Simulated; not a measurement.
# CaCl₂: crystal structure

CaCl₂ in the orthorhombic space group Pbcn; a = 6.119 Å, b = 7.434 Å and c = 6.742 Å. The picture shows the structure after relaxing cell and atoms with LDA.

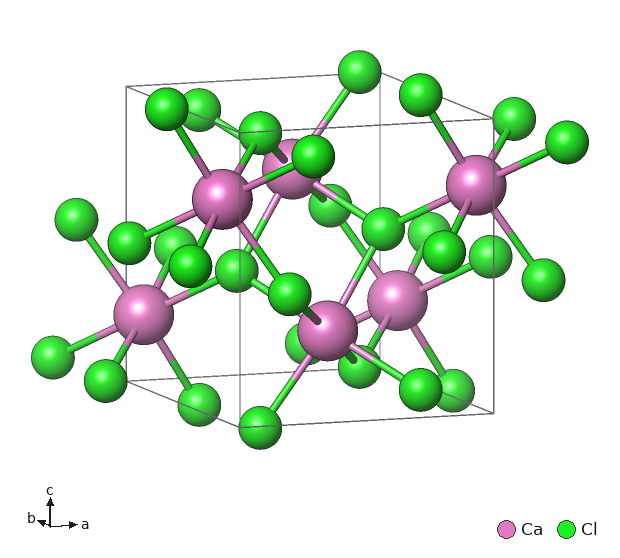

The frame is the conventional cell. Atoms beyond the cell are drawn where they complete the neighbours of those inside.

Each Ca has six Cl neighbours, 2.67–2.70 Å away, at the corners of a distorted octahedron. The CaCl₆ octahedra share edges and corners with one another. Each Cl is bound to three Ca. The bonds link all atoms into one three-dimensional net.

With 4 formula units in a cell of 306.7 Å³ the density is 2.40 g/cm³. Whether CaCl₂ takes this structure at room conditions isn't tested here.

The run (cell relaxation, LDA, CaCl2, 12 atoms, k-mesh 4×4×4, cutoff 420 eV) took 1.7 min on 1 thread of Arm Neoverse V2, shared host.
